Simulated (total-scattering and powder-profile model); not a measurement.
# MoP: G(r) from the crystal structure

MoP, hexagonal, space group P6̄m2 (No. 187), a = 3.223 Å and c = 3.191 Å. The reduced pair distribution function G(r) below was computed from this structure for X-rays, with data up to Q = 25 Å⁻¹.

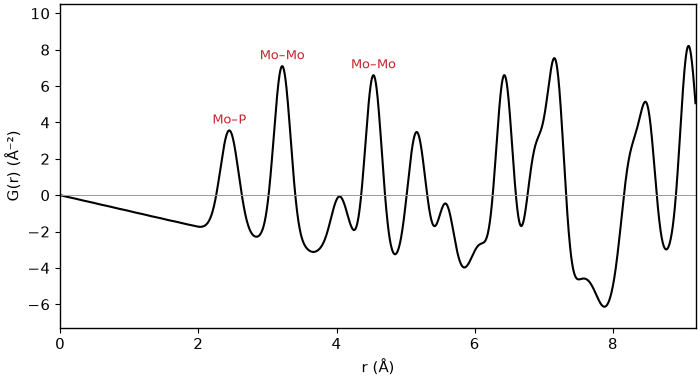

Mo–P pairs make the first peak, at 2.45 Å. In the structure Mo has six P neighbours at 2.45 Å. Next come Mo–Mo pairs at 3.19 to 3.22 Å and P–P pairs at 3.19 to 3.22 Å. With X-rays a pair counts by the product of its electrons: Mo–Mo weighs 7.8 times as much as P–P. Below the first distance there are no pairs, so G(r) falls along −4πρ₀r, here with ρ₀ = 0.070 atoms/Å³.
